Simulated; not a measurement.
# K on the Ca site in CaF₂: how the atoms around it move

K on the Ca site in CaF₂, a crystal with space group Fm3̄m: charge state +1, in a supercell of 81 atoms whose total spin moment was set to 2 μB. The atoms were relaxed with PBEsol.

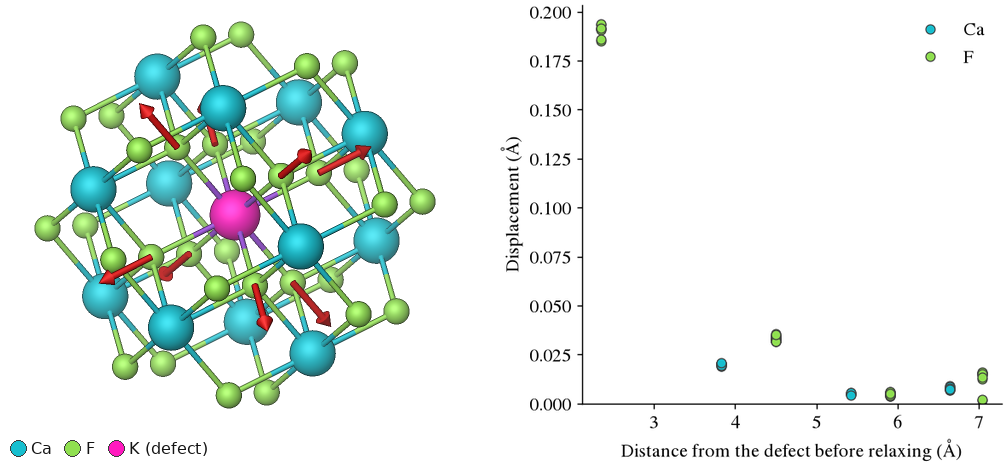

Left: the surroundings of the defect before relaxing, with arrows 8 times as long as the displacements. Right: how far each other atom moves.

The nearest neighbours of the K atom are eight F. Their distance from it grows from 2.35 to 2.54 Å on average. The largest displacement of another atom is 0.19 Å; beyond 5.7 Å, half the shortest distance between a defect and its periodic image, no atom moves by more than 0.02 Å.

Measured cost: 3.4 min on 8 threads of Arm Neoverse V2, shared host (relaxation of atoms, PBEsol, spin-polarised, KCa26F54, 81 atoms, charge +1, k-mesh 1×1×1, cutoff 420 eV).
